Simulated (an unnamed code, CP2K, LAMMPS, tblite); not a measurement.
# CP2K on Na+ TFSI- in fluoroethylene carbonate at 400 K (152 atoms): settings against a plane-wave reference

Wanted: CP2K inputs and outputs for Na+ TFSI- in fluoroethylene carbonate at 400 K (152 atoms), checked against a plane-wave reference.

Calculated with CP2K 2026.2; the method is named at each step.

### 1. The starting structure

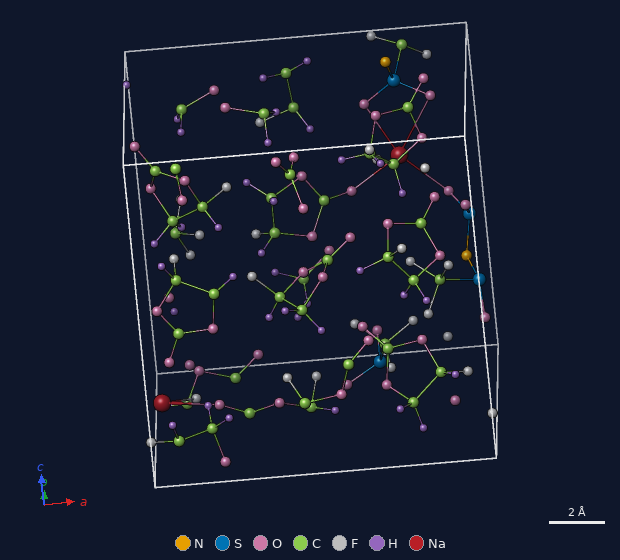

The cell as given, slightly off an axis (nitrogen orange, sulfur blue, oxygen pink, carbon green, fluorine light grey, hydrogen purple, sodium red). Bonds to atoms that aren't drawn are left out. Some periodic images of atoms are drawn too.

The cell holds 152 atoms: 2 N, 4 S, 44 O, 40 C, 24 F, 36 H and 2 Na. Its edges and angles: a = 12.540 Å, b = 12.540 Å, c = 12.540 Å, α = 90.0°, β = 90.0°, γ = 90.0°. 12 fluoroethylene carbonate, 2 Na+, 2 TFSI- placed at random, at 1.58 g/cm³; overlaps pushed apart, then 10 ps at 550 K with Joung-Cheatham ions (J. Phys. Chem. B 112, 9020 (2008)); MMFF94 bonds, angles, torsions, charges and radii (Halgren, J. Comput. Chem. 17, 490 (1996)) in harmonic and 12-6 forms; charges of ions scaled by 0.8. Snapshot after 30 ps at 400 K and fixed volume.

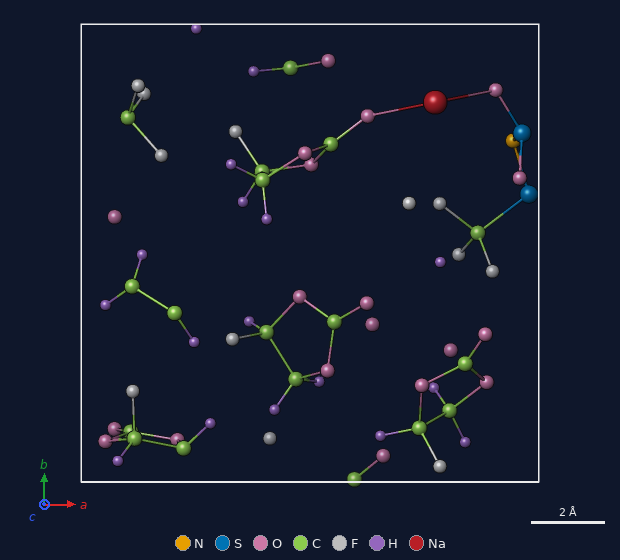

A slice 6 Å thick through the middle of the cell. Bonds to atoms that aren't drawn are left out.

The yardstick, on the same geometry:

* method: Kohn-Sham DFT, PBE, PAW, plane waves (unnamed code); cutoff 420 eV, Γ point, fermi-dirac smearing of 0.05 eV; PAW set soft_2
* r.m.s. force component: 1.167 eV/Å
* longest force: 5.032 eV/Å
* pressure: 3.661 GPa
* gap (highest filled to lowest empty level): 4.49 eV
* SCF cycles: 11
* time: 48 s on 4 threads of Arm Neoverse V1, shared host
* CPU time: 3.1 min

### 2. PBE, DZVP-MOLOPT-SR, 840/60 Ry, diagonalisation

Method: Kohn-Sham DFT, PBE, GTH-PBE pseudopotentials, Gaussian and plane waves, DZVP-MOLOPT-SR-GTH, diagonalisation.

Contents of input.inp:

```
&GLOBAL
  PROJECT cell
  RUN_TYPE ENERGY_FORCE
  PRINT_LEVEL LOW
&END GLOBAL
&FORCE_EVAL
  METHOD QS
  STRESS_TENSOR ANALYTICAL
  &DFT
    BASIS_SET_FILE_NAME BASIS_MOLOPT
    POTENTIAL_FILE_NAME GTH_POTENTIALS
    &MGRID
      CUTOFF 840
      REL_CUTOFF 60
      NGRIDS 5
    &END MGRID
    &QS
      EPS_DEFAULT 1.0E-12
    &END QS
    &SCF
      SCF_GUESS ATOMIC
      EPS_SCF 1.0E-06
      MAX_SCF 200
      ADDED_MOS 19
      &DIAGONALIZATION
        ALGORITHM STANDARD
      &END DIAGONALIZATION
      &SMEAR ON
        METHOD FERMI_DIRAC
        ELECTRONIC_TEMPERATURE [K] 580
      &END SMEAR
      &MIXING
        METHOD BROYDEN_MIXING
        ALPHA 0.3
        NBROYDEN 8
      &END MIXING
      &PRINT
        &RESTART OFF
        &END RESTART
      &END PRINT
    &END SCF
    &XC
      &XC_FUNCTIONAL PBE
      &END XC_FUNCTIONAL
    &END XC
    &PRINT
      &MULLIKEN ON
      &END MULLIKEN
      &HIRSHFELD ON
        SHAPE_FUNCTION DENSITY
      &END HIRSHFELD
      &MO ON
        EIGENVALUES T
        OCCUPATION_NUMBERS T
        MO_INDEX_RANGE 329 352
        &EACH
          QS_SCF 0
        &END EACH
        ADD_LAST NUMERIC
      &END MO
    &END PRINT
  &END DFT
  &SUBSYS
    &CELL
      A 12.54047 0.00000 0.00000
      B 0.00000 12.54047 0.00000
      C 0.00000 0.00000 12.54047
    &END CELL
    &COORD
      SCALED
      N 0.94371 0.74573 0.37090
      S 0.96341 0.76233 0.49387
      O 0.90581 0.85636 0.53643
      O 0.95795 0.66420 0.55642
      C 0.10224 0.79647 0.49898
      F 0.17524 0.71335 0.51650
      F 0.13752 0.84820 0.41008
      F 0.12428 0.86603 0.57646
      S 0.97822 0.62872 0.33502
      O 0.98435 0.61961 0.21963
      O 0.07326 0.57925 0.37816
      C 0.86672 0.54428 0.37471
      F 0.82504 0.49716 0.28856
      F 0.89871 0.46017 0.44611
      F 0.78348 0.60840 0.41600
      N 0.76341 0.73878 0.99121
      S 0.77905 0.82437 0.90225
      O 0.88200 0.80337 0.85345
      O 0.68578 0.83838 0.83199
      C 0.80823 0.94288 0.96902
      F 0.87586 0.00277 0.91131
      F 0.71970 0.00245 0.98218
      F 0.85924 0.92519 0.06421
      S 0.66099 0.75997 0.06207
      O 0.65873 0.85427 0.12685
      O 0.56046 0.73079 0.01068
      C 0.68484 0.65078 0.15407
      F 0.60284 0.64637 0.22512
      F 0.69884 0.55850 0.11186
      F 0.77274 0.66182 0.21468
      F 0.33754 0.76566 0.48583
      C 0.39515 0.67831 0.51519
      C 0.39623 0.65979 0.62998
      O 0.48898 0.71842 0.66887
      C 0.54548 0.73829 0.58102
      O 0.62593 0.79968 0.58130
      O 0.50276 0.69354 0.48915
      H 0.35340 0.61213 0.47988
      H 0.32761 0.69422 0.67211
      H 0.40545 0.57420 0.64898
      F 0.27708 0.44704 0.74989
      C 0.20430 0.36934 0.72254
      C 0.11142 0.42748 0.66610
      O 0.05551 0.46100 0.76074
      C 0.07689 0.38428 0.84012
      O 0.02424 0.37903 0.92300
      O 0.16222 0.32798 0.82223
      H 0.24686 0.30575 0.67673
      H 0.13318 0.49672 0.62088
      H 0.05333 0.38678 0.61549
      F 0.12231 0.61330 0.04921
      C 0.09149 0.70405 0.00353
      C 0.15894 0.70730 0.90994
      O 0.25806 0.72963 0.95235
      C 0.23584 0.79039 0.03993
      O 0.30621 0.83715 0.08964
[... 92 atom lines left out ...]
      H 0.28219 0.12824 0.58420
      H 0.25149 0.99088 0.55762
      Na 0.77357 0.82971 0.66929
      Na 0.02649 0.48244 0.08991
    &END COORD
    &KIND N
      BASIS_SET DZVP-MOLOPT-SR-GTH-q5
      POTENTIAL GTH-PBE-q5
    &END KIND
    &KIND S
      BASIS_SET DZVP-MOLOPT-SR-GTH-q6
      POTENTIAL GTH-PBE-q6
    &END KIND
    &KIND O
      BASIS_SET DZVP-MOLOPT-SR-GTH-q6
      POTENTIAL GTH-PBE-q6
    &END KIND
    &KIND C
      BASIS_SET DZVP-MOLOPT-SR-GTH-q4
      POTENTIAL GTH-PBE-q4
    &END KIND
    &KIND F
      BASIS_SET DZVP-MOLOPT-SR-GTH-q7
      POTENTIAL GTH-PBE-q7
    &END KIND
    &KIND H
      BASIS_SET DZVP-MOLOPT-SR-GTH-q1
      POTENTIAL GTH-PBE-q1
    &END KIND
    &KIND Na
      BASIS_SET DZVP-MOLOPT-SR-GTH-q9
      POTENTIAL GTH-PBE-q9
    &END KIND
  &END SUBSYS
  &PRINT
    &FORCES ON
    &END FORCES
    &STRESS_TENSOR ON
    &END STRESS_TENSOR
  &END PRINT
&END FORCE_EVAL
```

The run is started by

```bash
$ OMP_NUM_THREADS=1 cp2k.psmp -i input.inp > output.txt
```

Numbers of over 12 decimals in the logs are rounded to 6 here.

Log:

```text
CP2K| version string:                                       CP2K version 2026.2
 CP2K| Input file name                                                 input.inp
 GLOBAL| Basis set file name                                        BASIS_MOLOPT
 GLOBAL| Potential file name                                      GTH_POTENTIALS
 GLOBAL| Run type                                                   ENERGY_FORCE
 GLOBAL| Total number of message passing processes                             1
 GLOBAL| Number of threads for this process                                    1
 TOTAL NUMBERS AND MAXIMUM NUMBERS
  Total number of            - Atomic kinds:                                   7
                             - Atoms:                                        152
                             - Shell sets:                                   152
                             - Shells:                                       688
                             - Primitive Cartesian functions:                760
                             - Cartesian basis functions:                   1794
                             - Spherical basis functions:                   1680
  Maximum angular momentum of- Orbital basis functions:                        2
                             - Local part of the GTH pseudopotential:          2
                             - Non-local part of the GTH pseudopotential:      2
 SCF PARAMETERS         Density guess:                                    ATOMIC
                        max_scf:                                             200
                        eps_scf:                                        1.00E-06
                        added MOs                                        19    0
                        Mixing method:                            BROYDEN_MIXING
                                                charge density mixing in g-space
                        Smear method:                                FERMI_DIRAC
                        Electronic temperature [K]:                        580.0
                        Electronic temperature [a.u.]:                  1.84E-03
                        Accuracy threshold:                             1.00E-10
 Extrapolation method: initial_guess
 Number of electrons:                                                        680
 Number of occupied orbitals:                                                340
 Number of molecular orbitals:                                               359
 Number of orbital functions:                                               1680
 Number of independent orbital functions:                                   1680
 SCF WAVEFUNCTION OPTIMIZATION
  Step     Update method      Convergence         Total energy    Change
     1 NoMix/Diag. 0.30E+00    1.06231116     -1691.1947581709 -1.69E+03
     2 Broy./Diag. 0.30E+00    0.32296234     -1620.2066767684  7.10E+01
     3 Broy./Diag. 0.30E+00    0.09563528     -1679.2009900432 -5.90E+01
     4 Broy./Diag. 0.30E+00    0.02276616     -1692.2997784390 -1.31E+01
[...]
20 Broy./Diag. 0.30E+00    0.00000103     -1691.9717841599  3.63E-05
    21 Broy./Diag. 0.30E+00    0.00000069     -1691.9717529043  3.13E-05
  *** SCF run converged in    21 steps ***
  Electronic density on regular grids:       -680.0000000002       -0.0000000002
  Core density on regular grids:              679.9999999997       -0.0000000003
  Total charge density on r-space grids:       -0.0000000004
  Total charge density g-space grids:          -0.0000000004
  Overlap energy of the core charge distribution:               2.19933e-05
  Self energy of the core charge distribution:              -4355.133641
  Core Hamiltonian energy:                                   1252.206158
  Hartree energy:                                            1789.799123
  Exchange-correlation energy:                               -378.843415
  Electronic entropic energy:                                  -0.000000
  Fermi energy:                                                 0.069883
  Total energy:                                             -1691.971753
  Total energy (extrapolated to T->0):                      -1691.971753
 MO| EIGENVALUES AND OCCUPATION NUMBERS
 MO|
 MO|  Index      Eigenvalue [a.u.]        Eigenvalue [eV]             Occupation
 MO|    329              -0.065406              -1.779796               2.000000
 MO|    330              -0.064268              -1.748822               2.000000
 MO|    331              -0.063267              -1.721576               2.000000
[...]
MO|    351               0.172380               4.690709               0.000000
 MO|    352               0.174205               4.740364               0.000000
 MO| Sum:                                                             680.000000
 MO| E(Fermi):            0.069883 a.u.          1.901615 eV
 MO| Band gap:            0.157686 a.u.          4.290845 eV
 !-----------------------------------------------------------------------------!
                     Mulliken Population Analysis
 #  Atom  Element  Kind  Atomic population                           Net charge
       1     N        1          5.358761                             -0.358761
       2     S        2          5.279954                              0.720046
       3     O        3          6.429969                             -0.429969
[...]
151     Na       7          8.258466                              0.741534
     152     Na       7          8.247449                              0.752551
 # Total charge                            680.000000                 -0.000000
 !-----------------------------------------------------------------------------!
 !-----------------------------------------------------------------------------!
                           Hirshfeld Charges
  #Atom  Element  Kind  Ref Charge     Population                    Net charge
      1       N      1       5.000          5.246                        -0.246
      2       S      2       6.000          5.591                         0.409
      3       O      3       6.000          6.255                        -0.255
[...]
151       Na     7       9.000          8.684                         0.316
    152       Na     7       9.000          8.699                         0.301
  Total Charge                                                           -0.000
 !-----------------------------------------------------------------------------!
 ENERGY| Total FORCE_EVAL ( QS ) energy [hartree]          -1691.971762
 FORCES| Atomic forces [hartree/bohr]
 FORCES|   Atom     x               y               z               |f|
 FORCES|      1 -3.41196771E-05  7.61288994E-03 -5.95208093E-03   9.66356688E-03
 FORCES|      2 -3.16409952E-02 -6.88261965E-03  2.67819805E-02   4.20213935E-02
 FORCES|      3  1.33083420E-02 -1.23656413E-02 -1.39489563E-02   2.29040266E-02
[...]
FORCES|    151  6.55184813E-03  6.51224681E-03  3.75606802E-03   9.97216724E-03
 FORCES|    152 -7.30566686E-03 -9.22025528E-03 -4.05972829E-03   1.24445679E-02
 FORCES| Sum    -1.13063417E-02  1.51696803E-02 -7.90814509E-03
 FORCES| Total atomic force                                       2.05058851E-02
 STRESS| Analytical stress tensor [bar]
 STRESS|                        x                   y                   z
 STRESS|      x        5.49801251202E+04   8.57451739096E+03  -1.00371307494E+03
 STRESS|      y        8.57451739096E+03   4.18816572392E+04  -2.31526679569E+02
 STRESS|      z       -1.00371307494E+03  -2.31526679569E+02   4.68649992263E+04
 STRESS| 1/3 Trace                                             4.79089271952E+04
```

Banners, paths, timers and routine set-up lines are dropped from the logs unmarked, and long logs keep their key lines alone; longer cuts are marked.

Compared with the plane-wave run:

| Quantity | Value |
| --- | --- |
| r.m.s. force component | 1.198 eV/Å |
| r.m.s. difference of force components | 190.6 meV/Å |
| longest difference of force vectors | 710.4 meV/Å |
| force difference over r.m.s. force | 16.33 % |
| slope of forces against the reference's | 1.013 |
| correlation of force components | 0.9873 |
| gap (highest filled to lowest empty level) | 4.291 eV |
| gap difference | -0.1988 eV |
| pressure | 4.791 GPa |
| pressure difference | 1.13 GPa |

Length of the force difference by element (eV/Å):

```
element  atoms   mean   most
      C     40   0.30   0.71
      F     24   0.45   0.67
      H     36  0.035  0.055
      N      2   0.15   0.17
     Na      2   0.51   0.53
      O     44   0.36   0.55
      S      4   0.30   0.34
```

Levels nearest the highest filled one (eV from it): -0.95, -0.92, -0.89, -0.87, -0.81, -0.79, -0.73, -0.71, -0.68, -0.60, -0.15, 0.00, 4.29, 4.87, 4.92, 5.13, 5.16, 5.19, 5.25, 5.27, 5.38, 5.48, 5.52, 5.57.

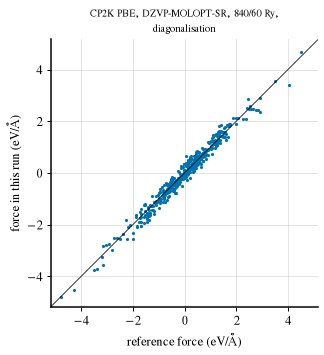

Force components against those of the reference; the line marks equality.

The surroundings of O46, picked at random, nearest first, numbered as they follow in the input and with coordinates relative to it.

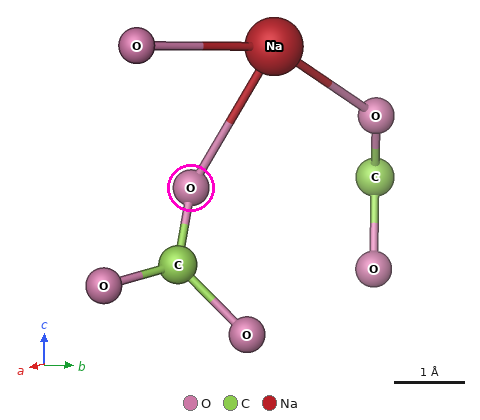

The atoms of the table, within 3.2 Å (arrows a, b, c point along x, y, z); some may hide others; the central atom is ringed.

```
 atom      x      y      z  distance (Å)  Hirshfeld charge (e)     Fx     Fy  Fz (eV/Å)
  O46   0.00   0.00   0.00          0.00                 -0.23   0.69   0.00      -1.23
  C45   0.66   0.07  -1.04          1.23                  0.24  -3.27   2.51       1.88
  O47   1.73  -0.64  -1.26          2.24                 -0.06   1.62  -0.67      -2.03
  O44   0.39   1.03  -2.03          2.31                 -0.09  -0.09  -0.91       1.26
Na152   0.03   1.30   2.09          2.46                  0.30  -0.38  -0.47      -0.21
 O106  -1.85   2.10   0.94          2.96                 -0.22   0.39   0.10       0.27
 C105  -2.51   1.81  -0.03          3.10                  0.24  -0.11  -1.15       0.15
 O116   2.16   0.05   2.27          3.14                 -0.23  -0.28   0.20      -0.48
 O107  -2.12   1.96  -1.31          3.16                 -0.08   0.95   0.93      -0.78
```

Forces lie 16 % from the reference's.

The forces add up to 1.1 eV/Å instead of zero, usually a sign of too coarse a grid.

### 3. GFN1-xTB, diagonalisation

Method: GFN1-xTB tight binding (the program's own implementation), diagonalisation.

Contents of input.inp:

```
&GLOBAL
  PROJECT cell
  RUN_TYPE ENERGY_FORCE
  PRINT_LEVEL LOW
&END GLOBAL
&FORCE_EVAL
  METHOD QS
  STRESS_TENSOR ANALYTICAL
  &DFT
    &QS
      METHOD XTB
      &XTB
        GFN_TYPE 1
        DO_EWALD T
        CHECK_ATOMIC_CHARGES F
      &END XTB
    &END QS
    &SCF
      SCF_GUESS ATOMIC
      EPS_SCF 1.0E-06
      MAX_SCF 200
      ADDED_MOS 19
      &DIAGONALIZATION
        ALGORITHM STANDARD
      &END DIAGONALIZATION
      &SMEAR ON
        METHOD FERMI_DIRAC
        ELECTRONIC_TEMPERATURE [K] 580
      &END SMEAR
      &MIXING
        METHOD BROYDEN_MIXING
        ALPHA 0.3
        NBROYDEN 8
      &END MIXING
      &PRINT
        &RESTART OFF
        &END RESTART
      &END PRINT
    &END SCF
    &PRINT
      &MULLIKEN ON
      &END MULLIKEN
    &END PRINT
  &END DFT
  &SUBSYS
    &CELL
      A 12.54047 0.00000 0.00000
      B 0.00000 12.54047 0.00000
      C 0.00000 0.00000 12.54047
    &END CELL
    &TOPOLOGY
      COORD_FILE_NAME structure.xyz
      COORD_FILE_FORMAT XYZ
    &END TOPOLOGY
  &END SUBSYS
  &PRINT
    &FORCES ON
    &END FORCES
    &STRESS_TENSOR ON
    &END STRESS_TENSOR
  &END PRINT
&END FORCE_EVAL
```

Contents of structure.xyz:

```xyz
152

N 11.83457 9.35180 4.65126
S 12.08161 9.55998 6.19336
O 11.35928 10.73916 6.72708
O 12.01314 8.32938 6.97777
C 1.28214 9.98811 6.25744
F 2.19759 8.94574 6.47715
F 1.72457 10.63683 5.14260
F 1.55853 10.86042 7.22908
S 12.26734 7.88444 4.20131
O 12.34421 7.77020 2.75426
O 0.91871 7.26407 4.74230
C 10.86908 6.82553 4.69904
F 10.34639 6.23462 3.61868
F 11.27025 5.77075 5.59443
F 9.82521 7.62962 5.21684
N 9.57352 9.26465 12.43024
S 9.76965 10.33799 11.31464
O 11.06069 10.07464 10.70266
O 8.60000 10.51368 10.43355
C 10.13558 11.82416 12.15197
[... 128 atom lines left out ...]
H 3.53880 1.60819 7.32614
H 3.15380 12.42610 6.99282
Na 9.70093 10.40495 8.39321
Na 0.33220 6.05002 1.12751
```

The run is started by

```bash
$ OMP_NUM_THREADS=2 cp2k.psmp -i input.inp > output.txt
```

Log:

```text
CP2K| version string:                                       CP2K version 2026.2
 CP2K| Input file name                                                 input.inp
 GLOBAL| Basis set file name                                           BASIS_SET
 GLOBAL| Potential file name                                           POTENTIAL
[... lines left out ...]
                        Smear method:                                FERMI_DIRAC
[... lines left out ...]
 Number of electrons:                                                        664
[... lines left out ...]
  Step     Update method    Convergence         Total energy    Change
[... lines left out ...]
  Correction for halogen bonding:                               0.000000
  Electronic entropic energy:                                  -0.00446585
  Fermi energy:                                                -0.339400
  Total energy:                                              -127.123961
  Total energy (extrapolated to T->0):                       -127.121728
 *   ___                                                                       *
 *  /   \                                                                      *
 * [ABORT]                                                                     *
 *  \___/     SCF run NOT converged. To continue the calculation regardless,   *
 *    |             please set the keyword IGNORE_CONVERGENCE_FAILURE.         *
 *  O/|                                                                        *
 * /| |                                                                        *
```

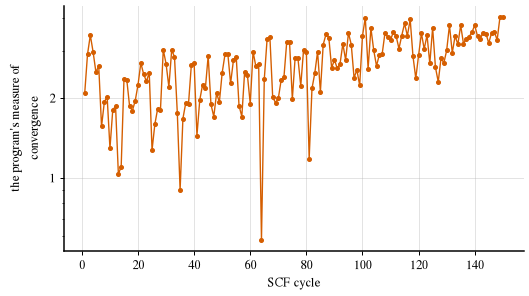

Convergence by cycle in this run.

The run stopped without converging, so its numbers are no property of the system.

Mean charges by element (e), by run and scheme:

```
                                                 run     scheme      N      S      O      C      F      H
                                           reference     Löwdin  -0.85  +2.19  -0.39  +0.37  -0.24  +0.23
CP2K PBE, DZVP-MOLOPT-SR, 840/60 Ry, diagonalisation   Mulliken  -0.36  +0.68  -0.21  +0.12  -0.12  +0.10
CP2K PBE, DZVP-MOLOPT-SR, 840/60 Ry, diagonalisation  Hirshfeld  -0.24  +0.40  -0.16  +0.12  -0.07  +0.05
```

The reference's Löwdin charges lack the electrons that the projection spills, 0.059 e an atom on average.

### 4. What came out

| Item | Value |
| --- | --- |
| force difference from the reference | CP2K PBE, DZVP-MOLOPT-SR, 840/60 Ry, diagonalisation, 16 % |

What this shows: The PBE run in local orbitals differs by 16 % (CP2K PBE, DZVP-MOLOPT-SR, 840/60 Ry, diagonalisation); basis, grid and potentials can all enter. At the same functional, the gap of CP2K PBE, DZVP-MOLOPT-SR, 840/60 Ry, diagonalisation lies 0.20 eV below the reference's 4.49 eV. Charges hang on scheme and program or settings: among these rows the mean for S runs from +0.40 to +2.19 e. The network of contacts between molecules at the start is that of the classical potential that made the cell, and needn't be the one that DFT or experiment would give. The reference's PBE has no dispersion term, which matters for the binding between molecules or layers. The density was typed from a rule of thumb and may lie off the real one at this temperature. The electronic-structure runs sample only Γ, in a cell whose shortest periodic width is 13 Å.

[Also dropped from logs without a mark: logging warnings of Python, and SIESTA's first energy breakdown and zero terms.]

[Logs are printed without paths, hosts, clocks, repeated set-up lines and the standing remarks that a program may print on its own settings, such as how far it seeks lower states.]

[Hosts, paths, dates, database ids (printed as entryN), source tags and the programs' standing remarks are cut or masked in the printed files.]

[The MMFF94 radii named for the starting cell were scaled by 0.96; in molecules described by MMFF94, hydrogen bound to N, O or S took a small fixed 12-6 site in their place.]
